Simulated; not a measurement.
# Relaxation around Hf on the Zn site in ZnO

Hf on the Zn site in ZnO, a crystal with space group P6₃mc: neutral, in a supercell of 72 atoms. The atoms were relaxed with r²SCAN.

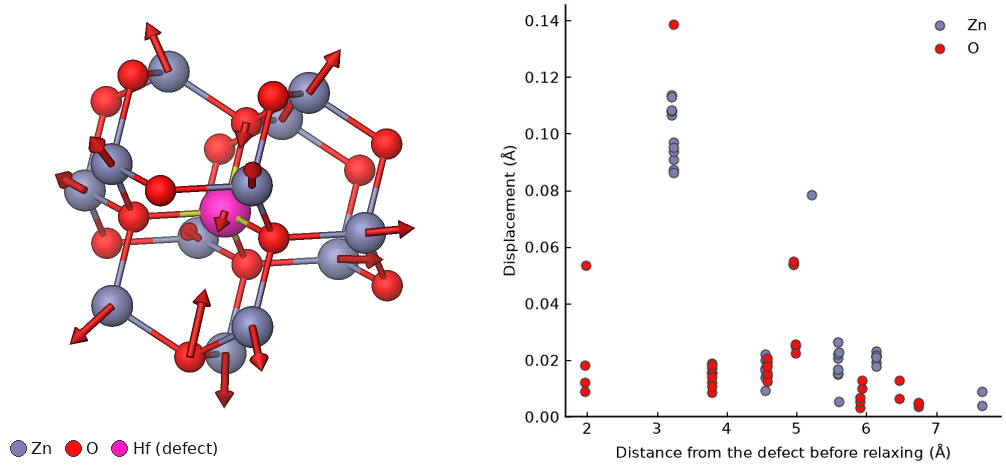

Left: the surroundings of the defect before relaxing, with arrows 11 times as long as the displacements. Right: how far each other atom moves.

The nearest neighbours of the Hf atom are four O. Their distance from it stays at 1.97 Å. The largest displacement of another atom is 0.14 Å; beyond 4.9 Å, half the shortest distance between a defect and its periodic image, no atom moves by more than 0.08 Å.

Run time: 2.8 min on 4 threads of Arm Neoverse V2, shared host (relaxation of atoms, r2SCAN, HfZn35O36, 72 atoms, k-mesh 1×1×1, cutoff 500 eV).
